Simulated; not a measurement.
## Run report: Mg₆NO₆, geometry relaxation (part 1 of 3)

- system: Mg₆NO₆ (slab, 26 atoms in the cell)
- method: DFT PBE+D3(BJ), scalar-relativistic, plane waves, PAW, no spin polarisation

The structure derives from an entry of the Crystallography Open Database. The input holds or restrains some coordinates. Forces given for the steps count only the free coordinates. It belongs to a series of runs on one base structure; here: 1 N2 a cell, upright, over a bridge Mg-Mg site. Figures and captions count atoms from 1; the log counts them from 0 in places.

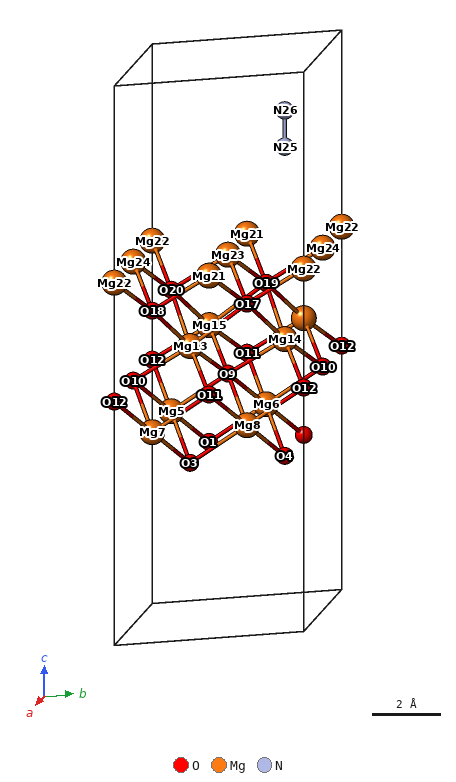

*The input geometry (ball-and-stick view of the cell of the calculation, with the vacuum cut short, seen slightly off an axis; atoms are numbered from 1 in the order of the input). An atom can appear more than once, as a periodic image.*

Near neighbours in the periodic cell (some may lie outside the picture): O has 3 Mg at 2.10 Å; Mg has 6 O at 2.05 to 2.19 Å; O has 6 Mg at 2.05 to 2.19 Å; Mg has 3 O at 2.06 Å; N has 1 N at 1.10 Å.

Input file:
```yaml
crystal:
  lattice:
    - [5.9506164706, 0.0, 0.0]
    - [-2.9753082353, 5.1533850317, 0.0]
    - [0.0, 0.0, 25.1733225033]
  atoms:
    - { symbol: O, position: [0.1666666667, 0.3333333333, 0.3177967469] }
    - { symbol: O, position: [0.1666666667, 0.8333333333, 0.3177967469] }
    - { symbol: O, position: [0.6666666667, 0.3333333333, 0.3177967469] }
    - { symbol: O, position: [0.6666666667, 0.8333333333, 0.3177967469] }
    - { symbol: Mg, position: [0.3333333333, 0.1666666667, 0.3660488002] }
    - { symbol: Mg, position: [0.3333333333, 0.6666666667, 0.3660488002] }
    - { symbol: Mg, position: [0.8333333333, 0.1666666667, 0.3660488002] }
    - { symbol: Mg, position: [0.8333333333, 0.6666666667, 0.3660488002] }
    - { symbol: O, position: [0.5, 0.5, 0.4143008536] }
    - { symbol: O, position: [0.5, 0.0, 0.4143008536] }
    - { symbol: O, position: [0.0, 0.5, 0.4143008536] }
    - { symbol: O, position: [0.0, 0.0, 0.4143008536] }
    - { symbol: Mg, position: [0.6666666667, 0.3333333333, 0.4587798301] }
    - { symbol: Mg, position: [0.6666666667, 0.8333333333, 0.4587798301] }
    - { symbol: Mg, position: [0.1666666667, 0.3333333333, 0.4587798301] }
    - { symbol: Mg, position: [0.1666666667, 0.8333333333, 0.4587798301] }
    - { symbol: O, position: [0.8333333333, 0.6666666667, 0.5127868829] }
    - { symbol: O, position: [0.8333333333, 0.1666666667, 0.5127868829] }
    - { symbol: O, position: [0.3333333333, 0.6666666667, 0.5127868829] }
    - { symbol: O, position: [0.3333333333, 0.1666666667, 0.5127868829] }
    - { symbol: Mg, position: [0.0, 0.5, 0.5578691349] }
    - { symbol: Mg, position: [0.0, 0.0, 0.5578691349] }
    - { symbol: Mg, position: [0.5, 0.5, 0.5578691349] }
    - { symbol: Mg, position: [0.5, 0.0, 0.5578691349] }
    - { symbol: "N", position: [0.25, 0.75, 0.6714814719] }
    - { symbol: "N", position: [0.25, 0.75, 0.7151785246] }
basis:
  ecutwfc: 420
kpoints:
  mp_grid: { grid: [3, 3, 1] }
hamiltonian:
  xc: pbe
  dispersion: d3bj
scf:
  occupations: { method: gaussian, width: 0.05 }
output:
  forces: true
  eigenvalues: true
  write_density: true
  write_potential: true
  elf: true
  volumetric_format: npy
relax:
  adjacent_minimum: "off"
  f_tol: 0.04
  max_steps: 100
  constraints: [{ sites: [0, 1, 2, 3, 4, 5, 6, 7, 8, 9, 10, 11] }]
efield:
  axis: 3
  dipole_correction: true
  ramp_width: 0.04
```

Launch command:
```bash
dft run input.yaml --threads 4 --pin off --max-ram 10240MiB --backend cpu --events-out ev --progress --plain --runs-dir out
```

The program's output:
```
Engine: dft, aarch64-unknown-linux-gnu
Pseudopotentials: kind: paw
Pseudopotential: O, paw, valence charge 6, recommended cutoff 420 eV (normal), O.paw
Pseudopotential: Mg, paw, valence charge 10, recommended cutoff 420 eV (normal), Mg.paw
Pseudopotential: N, paw, valence charge 5, recommended cutoff 420 eV (normal), N.paw
Functional definition: PBE
  parameter kappa = 0.804
  parameter beta = 0.06672455060314922
  exchange = pbe_x(kappa = kappa, mu = beta*pi^2/3)
  correlation = pbe_c(beta = beta)
Crystal: 26 atoms, lattice volume = 771.961 Å³
Basis set: ecut = 420 eV, 15061 PW (Γ), exchange–correlation on 80×80×360 points (8 copies of the dense FFT grid, shifted against one another)
Bands: 127, of which v1, the nominal top of the filled ones, is band 101 counted from 1 (100 counted from 0)
Symmetry: 2 space group operations
Space group: Cm (ITA 8), of the structure as read, at distance tolerance 9.2e-5 Å
k-points: 4 of 9 (time reversal used)
Non-local potential: O, projectors of the file, l = 0: 2, l = 1: 2, l = 2: 1
Non-local potential: Mg, projectors of the file, l = 0: 3, l = 1: 2, l = 2: 1
Non-local potential: N, projectors of the file, l = 0: 2, l = 1: 2, l = 2: 1
PAW form: soft (Blöchl's): semilocal exchange-correlation on the pseudo side does not see the compensation charge
PAW one-centre angular grid: O, 110 points (default); XC on 64 Gauss nodes
PAW one-centre angular grid: Mg, 110 points (default); XC on 64 Gauss nodes
PAW one-centre angular grid: N, 110 points (default); XC on 64 Gauss nodes
Initial density: superposition of atomic densities (neutral atoms: chi_scale 0, normalization atom), corrected by the library's trained network
Initial wavefunctions: pseudopotential atomic-orbital guess
Functional: x = pbe(κ = 0.804, μ = 0.2195149727645171), c = pbe(β = 0.06672455060314922)
SCF iter   1: F=—  HF=-30682.568295 eV  |F-HF|=—  |Δ(HF+E_count)|=         —  Δρ=2.14e-2  dr2=4.50e1  ethr=1.77e-3  p=0.487 e·Å  D=1.14e-1 V/Å  ΔV_dip=-2.88 eV  dr2_dipole=2.05e1  V_vac-E_F(+/−)=6.70/9.58 eV  ⟨swp⟩=9.2  Hψ=2591  notcnv=0  defer=61
efield: sawtooth ramp at fractional position 0.9965 (placed from the atoms, in the widest stretch of the axis that holds none; the zero of the levels goes with the place), width 0.0400; the density the first Hamiltonian is built on has a dipole p = 0.487 e·Å; the dipole correction subtracts the counter field D = 1.14e-1 V/Å, which shifts the + side's vacuum level by -2.88 eV against the − side's; the planar-averaged density in the ramp window peaks in size at 2.4e-5 e/Å³
preconditioner: auto → LDOS  [insulator: Δε(μ)=0.258 eV  Ē_g=13.180 eV  σ=0.050 eV  W_gap=0.83  n_scr=136 (ndim 8)  ℏωp=13.8 eV  f_vac=0.592  D(μ)=9.42/eV (n_scr^D=52)  ε∞_Penn≈2.1  β→1.0]
SCF iter   2: F=—  HF=-30932.721512 eV  |F-HF|=—  |Δ(HF+E_count)|=    2.50e2  Δρ=2.65e-1  dr2=1.22e4  ethr=1.77e-3  p=3.760 e·Å  D=8.81e-1 V/Å  ΔV_dip=-22.19 eV  dr2_dipole=1.17e4  V_vac-E_F(+/−)=-4.94/17.24 eV  ⟨swp⟩=16.8  Hψ=2450  notcnv=0  defer=76  recentre
SCF iter   3: F=—  HF=-30681.665113 eV  |F-HF|=—  |Δ(HF+E_count)|=    2.51e2  Δρ=1.30e-2  dr2=2.17e1  ethr=1.77e-3  p=0.559 e·Å  D=1.31e-1 V/Å  ΔV_dip=-3.30 eV  dr2_dipole=1.04e1  V_vac-E_F(+/−)=6.41/9.71 eV  ⟨swp⟩=5.8  Hψ=1482  notcnv=0  defer=73
SCF iter   4: F=—  HF=-30681.140931 eV  |F-HF|=—  |Δ(HF+E_count)|=   5.24e-1  Δρ=4.11e-3  dr2=7.88e-1  ethr=1.77e-3  p=0.494 e·Å  D=1.16e-1 V/Å  ΔV_dip=-2.91 eV  dr2_dipole=4.34e-1  V_vac-E_F(+/−)=6.91/9.83 eV  ⟨swp⟩=1.8  Hψ=592  notcnv=0  defer=74
SCF iter   5: F=—  HF=-30681.215971 eV  |F-HF|=—  |Δ(HF+E_count)|=   7.50e-2  Δρ=9.47e-3  dr2=9.43e0  ethr=3.90e-4  p=0.369 e·Å  D=8.66e-2 V/Å  ΔV_dip=-2.18 eV  dr2_dipole=5.46e0  V_vac-E_F(+/−)=7.71/9.90 eV  ⟨swp⟩=3.8  Hψ=703  notcnv=0  defer=75  recentre
SCF iter   6: F=—  HF=-30681.204877 eV  |F-HF|=—  |Δ(HF+E_count)|=   1.11e-2  Δρ=1.44e-2  dr2=1.11e1  ethr=3.90e-4  p=0.457 e·Å  D=1.07e-1 V/Å  ΔV_dip=-2.70 eV  dr2_dipole=2.65e0  V_vac-E_F(+/−)=7.26/9.97 eV  ⟨swp⟩=3.0  Hψ=534  notcnv=0  defer=75
SCF iter   7: F=—  HF=-30681.357509 eV  |F-HF|=—  |Δ(HF+E_count)|=   1.53e-1  Δρ=1.09e-2  dr2=1.06e1  ethr=3.90e-4  p=0.439 e·Å  D=1.03e-1 V/Å  ΔV_dip=-2.59 eV  dr2_dipole=5.67e0  V_vac-E_F(+/−)=7.34/9.95 eV  ⟨swp⟩=2.2  Hψ=691  notcnv=0  defer=75
SCF iter   8: F=—  HF=-30681.242650 eV  |F-HF|=—  |Δ(HF+E_count)|=   1.15e-1  Δρ=1.10e-2  dr2=1.03e1  ethr=3.90e-4  p=0.519 e·Å  D=1.22e-1 V/Å  ΔV_dip=-3.06 eV  dr2_dipole=5.34e0  V_vac-E_F(+/−)=6.89/9.97 eV  ⟨swp⟩=2.2  Hψ=480  notcnv=0  defer=79
SCF iter   9: F=—  HF=-30681.012142 eV  |F-HF|=—  |Δ(HF+E_count)|=   2.31e-1  Δρ=8.63e-3  dr2=6.46e0  ethr=3.90e-4  p=0.620 e·Å  D=1.45e-1 V/Å  ΔV_dip=-3.66 eV  dr2_dipole=3.38e0  V_vac-E_F(+/−)=6.32/9.99 eV  ⟨swp⟩=1.5  Hψ=641  notcnv=0  defer=85
SCF iter  10: F=—  HF=-30681.006678 eV  |F-HF|=—  |Δ(HF+E_count)|=   5.46e-3  Δρ=9.81e-3  dr2=7.70e0  ethr=3.90e-4  p=0.676 e·Å  D=1.59e-1 V/Å  ΔV_dip=-3.99 eV  dr2_dipole=3.77e0  V_vac-E_F(+/−)=6.01/10.01 eV  ⟨swp⟩=2.8  Hψ=532  notcnv=0  defer=82
SCF iter  11: F=—  HF=-30681.108471 eV  |F-HF|=—  |Δ(HF+E_count)|=   1.02e-1  Δρ=1.20e-2  dr2=1.06e1  ethr=3.90e-4  p=0.867 e·Å  D=2.03e-1 V/Å  ΔV_dip=-5.12 eV  dr2_dipole=4.36e0  V_vac-E_F(+/−)=4.90/10.02 eV  ⟨swp⟩=3.8  Hψ=628  notcnv=0  defer=76
SCF iter  12: F=—  HF=-30681.054741 eV  |F-HF|=—  |Δ(HF+E_count)|=   5.37e-2  Δρ=1.19e-2  dr2=1.03e1  ethr=3.90e-4  p=0.922 e·Å  D=2.16e-1 V/Å  ΔV_dip=-5.44 eV  dr2_dipole=4.15e0  V_vac-E_F(+/−)=4.58/10.02 eV  ⟨swp⟩=1.5  Hψ=531  notcnv=0  defer=76
SCF iter  13: F=—  HF=-30680.895947 eV  |F-HF|=—  |Δ(HF+E_count)|=   1.59e-1  Δρ=2.84e-3  dr2=4.84e-1  ethr=3.90e-4  p=0.980 e·Å  D=2.30e-1 V/Å  ΔV_dip=-5.78 eV  dr2_dipole=1.79e-1  V_vac-E_F(+/−)=4.27/10.05 eV  ⟨swp⟩=1.2  Hψ=435  notcnv=0  defer=76
SCF iter  14: F=—  HF=-30680.945020 eV  |F-HF|=—  |Δ(HF+E_count)|=   4.91e-2  Δρ=9.63e-3  dr2=7.20e0  ethr=2.40e-4  p=0.945 e·Å  D=2.22e-1 V/Å  ΔV_dip=-5.58 eV  dr2_dipole=2.95e0  V_vac-E_F(+/−)=4.43/10.01 eV  ⟨swp⟩=2.0  Hψ=651  notcnv=0  defer=76  recentre
SCF iter  15: F=—  HF=-30680.888699 eV  |F-HF|=—  |Δ(HF+E_count)|=   5.63e-2  Δρ=1.34e-3  dr2=1.20e-1  ethr=2.40e-4  p=0.980 e·Å  D=2.30e-1 V/Å  ΔV_dip=-5.78 eV  dr2_dipole=4.73e-2  V_vac-E_F(+/−)=4.29/10.08 eV  ⟨swp⟩=2.2  Hψ=451  notcnv=0  defer=76
SCF iter  16: F=—  HF=-30680.897948 eV  |F-HF|=—  |Δ(HF+E_count)|=   9.25e-3  Δρ=5.22e-3  dr2=2.13e0  ethr=5.95e-5  p=0.988 e·Å  D=2.32e-1 V/Å  ΔV_dip=-5.83 eV  dr2_dipole=8.78e-1  V_vac-E_F(+/−)=4.26/10.09 eV  ⟨swp⟩=1.5  Hψ=590  notcnv=0  defer=76  recentre
SCF iter  17: F=—  HF=-30680.889882 eV  |F-HF|=—  |Δ(HF+E_count)|=   8.07e-3  Δρ=2.28e-3  dr2=3.82e-1  ethr=5.95e-5  p=0.970 e·Å  D=2.27e-1 V/Å  ΔV_dip=-5.72 eV  dr2_dipole=1.57e-1  V_vac-E_F(+/−)=4.33/10.05 eV  ⟨swp⟩=1.0  Hψ=432  notcnv=0  defer=76
SCF iter  18: F=—  HF=-30680.887596 eV  |F-HF|=—  |Δ(HF+E_count)|=   2.29e-3  Δρ=1.55e-3  dr2=1.77e-1  ethr=5.95e-5  p=0.973 e·Å  D=2.28e-1 V/Å  ΔV_dip=-5.74 eV  dr2_dipole=7.25e-2  V_vac-E_F(+/−)=4.31/10.06 eV  ⟨swp⟩=1.8  Hψ=436  notcnv=0  defer=76
SCF iter  19: F=—  HF=-30680.886902 eV  |F-HF|=—  |Δ(HF+E_count)|=   6.94e-4  Δρ=8.51e-4  dr2=5.81e-2  ethr=5.95e-5  p=0.979 e·Å  D=2.29e-1 V/Å  ΔV_dip=-5.78 eV  dr2_dipole=2.35e-2  V_vac-E_F(+/−)=4.29/10.07 eV  ⟨swp⟩=1.0  Hψ=432  notcnv=0  defer=76
SCF iter  20: F=—  HF=-30680.887061 eV  |F-HF|=—  |Δ(HF+E_count)|=   1.59e-4  Δρ=9.82e-4  dr2=7.59e-2  ethr=2.88e-5  p=0.979 e·Å  D=2.30e-1 V/Å  ΔV_dip=-5.78 eV  dr2_dipole=3.13e-2  V_vac-E_F(+/−)=4.29/10.07 eV  ⟨swp⟩=1.2  Hψ=433  notcnv=0  defer=76
SCF iter  21: F=—  HF=-30680.886601 eV  |F-HF|=—  |Δ(HF+E_count)|=   4.60e-4  Δρ=1.35e-4  dr2=1.08e-3  ethr=2.88e-5  p=0.978 e·Å  D=2.29e-1 V/Å  ΔV_dip=-5.77 eV  dr2_dipole=4.09e-4  V_vac-E_F(+/−)=4.30/10.07 eV  ⟨swp⟩=1.5  Hψ=456  notcnv=0  defer=76
SCF iter  22: F=—  HF=-30680.886742 eV  |F-HF|=—  |Δ(HF+E_count)|=   1.41e-4  Δρ=6.55e-5  dr2=3.23e-5  ethr=5.34e-7  p=0.977 e·Å  D=2.29e-1 V/Å  ΔV_dip=-5.77 eV  dr2_dipole=1.04e-6  V_vac-E_F(+/−)=4.30/10.07 eV  ⟨swp⟩=2.0  Hψ=601  notcnv=0  defer=76
SCF iter  23: F=—  HF=-30680.886739 eV  |F-HF|=—  |Δ(HF+E_count)|=   3.18e-6  Δρ=5.81e-5  dr2=1.30e-4  ethr=1.60e-8  p=0.978 e·Å  D=2.29e-1 V/Å  ΔV_dip=-5.77 eV  dr2_dipole=5.16e-5  V_vac-E_F(+/−)=4.30/10.07 eV  ⟨swp⟩=31.5  Hψ=6612  notcnv=0
SCF iter  24: F=-30680.886751 eV  HF=-30680.886745 eV  |F-HF|=6.03e-6  |Δ(HF+E_count)|=   5.96e-6  Δρ=2.50e-5  dr2=4.52e-6  ethr=1.60e-8  p=0.977 e·Å  D=2.29e-1 V/Å  ΔV_dip=-5.77 eV  dr2_dipole=4.21e-8  V_vac-E_F(+/−)=4.30/10.07 eV  ⟨swp⟩=16.2  Hψ=4570  notcnv=0
SCF 1 converged in 24 iterations: F = -30680.886751 eV  dr2 = 4.52e-6
  greatest PAW one-centre occupation: 1.000 electrons in one spin orbital (limit 2), on the Mg atom at site 15 (counted from 0), in its partial waves of l = 0
relax step   1: F+E_penalty+E_count = -30680.88675126 eV  Δ(F+E_penalty+E_count) = +0.000e0 eV  max|allowed force component| = 7.775e-1 eV/Å  Δτ_max = 0.0000 Å  (24 SCF iters, dr2 threshold 4.00e-5 eV, accepted)
Initial density: handed on by an earlier stage of this run
Initial wavefunctions: those handed on with the density
iter 1 solved again at ethr=3.22e-4 eV; its pass at ethr=3.10e-3 eV (dr2=6.51e-1 eV) is discarded
SCF iter   1: F=—  HF=-30681.017174 eV  |F-HF|=—  |Δ(HF+E_count)|=         —  Δρ=1.71e-2  dr2=6.63e-1  ethr=3.22e-4  p=0.977 e·Å  D=2.29e-1 V/Å  ΔV_dip=-5.77 eV  dr2_dipole=7.97e-2  V_vac-E_F(+/−)=4.31/10.07 eV  ⟨swp⟩=2.0  Hψ=1877  notcnv=0  defer=76
efield: sawtooth ramp at fractional position 0.9965 (handed on by an earlier solve), width 0.0400; the density the first Hamiltonian is built on has a dipole p = 0.977 e·Å; the dipole correction subtracts the counter field D = 2.29e-1 V/Å, which shifts the + side's vacuum level by -5.77 eV against the − side's; the planar-averaged density in the ramp window peaks in size at 4.7e-6 e/Å³
preconditioner: auto → LDOS  [metal: Δε(μ)=0.028 eV  Ē_g=12.179 eV  σ=0.050 eV  W_gap=0.29  n_scr=136 (ndim 8)  ℏωp=13.6 eV  f_vac=0.591  D(μ)=30.21/eV (n_scr^D=266)  β→1.0]
SCF iter   2: F=—  HF=-30681.030497 eV  |F-HF|=—  |Δ(HF+E_count)|=   1.33e-2  Δρ=7.71e-3  dr2=5.92e-1  ethr=3.22e-4  p=0.955 e·Å  D=2.24e-1 V/Å  ΔV_dip=-5.64 eV  dr2_dipole=4.26e-2  V_vac-E_F(+/−)=4.44/10.08 eV  ⟨swp⟩=3.2  Hψ=857  notcnv=0  defer=76
SCF iter   3: F=—  HF=-30680.952549 eV  |F-HF|=—  |Δ(HF+E_count)|=   7.79e-2  Δρ=2.51e-3  dr2=6.14e-2  ethr=2.93e-4  p=0.977 e·Å  D=2.29e-1 V/Å  ΔV_dip=-5.76 eV  dr2_dipole=1.60e-2  V_vac-E_F(+/−)=4.31/10.07 eV  ⟨swp⟩=3.0  Hψ=844  notcnv=0  defer=76
SCF iter   4: F=—  HF=-30680.953991 eV  |F-HF|=—  |Δ(HF+E_count)|=   1.44e-3  Δρ=4.00e-4  dr2=6.08e-3  ethr=3.04e-5  p=0.970 e·Å  D=2.27e-1 V/Å  ΔV_dip=-5.72 eV  dr2_dipole=2.02e-3  V_vac-E_F(+/−)=4.35/10.07 eV  ⟨swp⟩=3.0  Hψ=681  notcnv=0  defer=76
SCF iter   5: F=—  HF=-30680.954334 eV  |F-HF|=—  |Δ(HF+E_count)|=   3.43e-4  Δρ=1.92e-4  dr2=1.09e-3  ethr=3.01e-6  p=0.969 e·Å  D=2.27e-1 V/Å  ΔV_dip=-5.72 eV  dr2_dipole=2.48e-4  V_vac-E_F(+/−)=4.35/10.07 eV  ⟨swp⟩=2.0  Hψ=499  notcnv=0  defer=76
SCF iter   6: F=—  HF=-30680.954355 eV  |F-HF|=—  |Δ(HF+E_count)|=   2.12e-5  Δρ=1.42e-4  dr2=5.26e-4  ethr=5.40e-7  p=0.969 e·Å  D=2.27e-1 V/Å  ΔV_dip=-5.72 eV  dr2_dipole=1.53e-6  V_vac-E_F(+/−)=4.35/10.07 eV  ⟨swp⟩=2.0  Hψ=574  notcnv=0  defer=76
SCF iter   7: F=—  HF=-30680.954334 eV  |F-HF|=—  |Δ(HF+E_count)|=   2.07e-5  Δρ=1.71e-4  dr2=2.48e-4  ethr=2.60e-7  p=0.966 e·Å  D=2.26e-1 V/Å  ΔV_dip=-5.70 eV  dr2_dipole=4.84e-5  V_vac-E_F(+/−)=4.36/10.07 eV  ⟨swp⟩=2.0  Hψ=628  notcnv=0  defer=76
SCF iter   8: F=—  HF=-30680.954295 eV  |F-HF|=—  |Δ(HF+E_count)|=   3.90e-5  Δρ=7.28e-5  dr2=6.50e-5  ethr=1.23e-7  p=0.965 e·Å  D=2.26e-1 V/Å  ΔV_dip=-5.69 eV  dr2_dipole=1.68e-5  V_vac-E_F(+/−)=4.37/10.07 eV  ⟨swp⟩=2.2  Hψ=579  notcnv=0  defer=76
SCF iter   9: F=-30680.954307 eV  HF=-30680.954298 eV  |F-HF|=9.18e-6  |Δ(HF+E_count)|=   2.82e-6  Δρ=2.89e-5  dr2=1.03e-5  ethr=1.87e-8  p=0.964 e·Å  D=2.26e-1 V/Å  ΔV_dip=-5.69 eV  dr2_dipole=3.23e-7  V_vac-E_F(+/−)=4.38/10.07 eV  ⟨swp⟩=25.2  Hψ=5507  notcnv=0
SCF 2 converged in 9 iterations: F = -30680.954307 eV  dr2 = 1.03e-5
[... from here on the iterations of each SCF are left out, up to the last one ...]
relax step   2: F+E_penalty+E_count = -30680.95430737 eV  Δ(F+E_penalty+E_count) = -6.756e-2 eV  max|allowed force component| = 3.265e-1 eV/Å  Δτ_max = 0.1956 Å  (9 SCF iters, dr2 threshold 3.78e-5 eV, accepted)
[... from here on the SCF iterations and repeated set-up lines of each step are left out, up to the last step ...]
SCF 3 converged in 10 iterations: F = -30680.993269 eV  dr2 = 4.49e-6
relax step   3: F+E_penalty+E_count = -30680.99326905 eV  Δ(F+E_penalty+E_count) = -3.896e-2 eV  max|allowed force component| = 5.919e-1 eV/Å  Δτ_max = 0.1933 Å  (10 SCF iters, dr2 threshold 6.66e-6 eV, accepted)
SCF 4 converged in 8 iterations: F = -30681.019845 eV  dr2 = 3.15e-5
relax step   4: F+E_penalty+E_count = -30681.01984544 eV  Δ(F+E_penalty+E_count) = -2.658e-2 eV  max|allowed force component| = 7.178e-1 eV/Å  Δτ_max = 0.1938 Å  (8 SCF iters, dr2 threshold 6.18e-5 eV, accepted)
SCF 5 converged in 7 iterations: F = -30681.037343 eV  dr2 = 7.18e-5
relax step   5: F+E_penalty+E_count = -30681.03734259 eV  Δ(F+E_penalty+E_count) = -1.750e-2 eV  max|allowed force component| = 3.575e-1 eV/Å  Δτ_max = 0.2000 Å  (7 SCF iters, dr2 threshold 1.00e-4 eV, accepted)
SCF 6 converged in 8 iterations: F = -30681.046660 eV  dr2 = 2.14e-5
relax step   6: F+E_penalty+E_count = -30681.04665977 eV  Δ(F+E_penalty+E_count) = -9.317e-3 eV  max|allowed force component| = 1.415e-1 eV/Å  Δτ_max = 0.2000 Å  (8 SCF iters, dr2 threshold 3.17e-5 eV, accepted)
SCF 7 converged in 10 iterations: F = -30681.053924 eV  dr2 = 2.74e-6
relax step   7: F+E_penalty+E_count = -30681.05392435 eV  Δ(F+E_penalty+E_count) = -7.265e-3 eV  max|allowed force component| = 1.360e-1 eV/Å  Δτ_max = 0.2000 Å  (10 SCF iters, dr2 threshold 3.13e-6 eV, accepted)
SCF 8 converged in 8 iterations: F = -30681.058222 eV  dr2 = 2.04e-6
```

Time and hardware: the PBE+D3(BJ) relaxation behind this (26 atoms in its input) needed 6.4 min (wall time) on 4 threads of Arm Neoverse V1, with a peak memory of 1.9 GiB. The host was shared with other jobs. The program was a development build.
